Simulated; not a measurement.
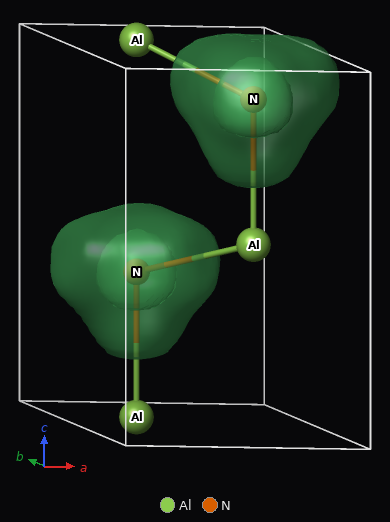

Figure. AlN. Isosurface of the ELF at 0.75 (green), seen at an oblique angle. Core shells and regions of very low density are left out. Sticks mark near contacts.

Space group P6₃mc; changed on purpose from its base cell (zz strain of -2 %, PAW files); computed pressure about 5 GPa in this cell.

Theory: DFT, PBEsol, PAW with the program's default frozen-core files, scalar-relativistic.

Core electrons are frozen (PAW), and the valence fields are smoothed inside the atomic spheres.

Input file:

```
crystal:
  lattice:
    - [3.1110021516, 0.0, 0.0]
    - [-1.5555010758, 2.6942068945, 0.0]
    - [0.0, 0.0, 4.87844]
  atoms:
    - { symbol: Al, position: [0.3333333333, 0.6666666667, 0.0] }
    - { symbol: Al, position: [0.6666666667, 0.3333333333, 0.5] }
    - { symbol: "N", position: [0.3333333333, 0.6666666667, 0.385] }
    - { symbol: "N", position: [0.6666666667, 0.3333333333, 0.885] }
kpoints:
  mp_grid: { grid: [10, 10, 6] }
scf:
  occupations: { method: fermi_dirac, width: 0.03 }
hamiltonian:
  xc: pbesol
  pseudopotentials: { kind: paw }
output:
  forces: true
  stress: true
  eigenvalues: true
  efg: { contact_densities: true }
  write_density: true
  write_potential: true
  elf: true
  volumetric_format: npy
```

Command:

```sh
dft run input.yaml --threads 1 --pin off --max-ram 4096MiB --backend cpu --events-out ev --progress --plain --runs-dir out
```

Below, planes, directions and counts refer to the conventional cell (a = 3.11 Å, b = 3.11 Å, c = 4.88 Å, α = 90.00°, β = 90.00°, γ = 120.00°).

> Where are the electrons localised?

The ELF exceeds this value in two regions on N in which the atom's valence shell and bonds are merged, counted in one cell of 4 atoms. Any copies at cell faces, edges or corners count once. Along the contacts the grid gives the following. Al–N (1.88 Å): the ELF peaks at about 0.90 in the valence shell of N, 0.7 Å from its nucleus, and is about 0.85 at the midpoint.

> Does the calculation make it a metal, or give it a gap?

It is gapped, with a Kohn–Sham gap of 4.2 eV on the k-point mesh, an upper bound to the gap of this method.

Cost: the run behind this (4 atoms in its input) took 5.2 s of wall time on one thread of Arm Neoverse V1, with a peak memory of 0.33 GiB. The host was shared with other jobs. The program was a development build.
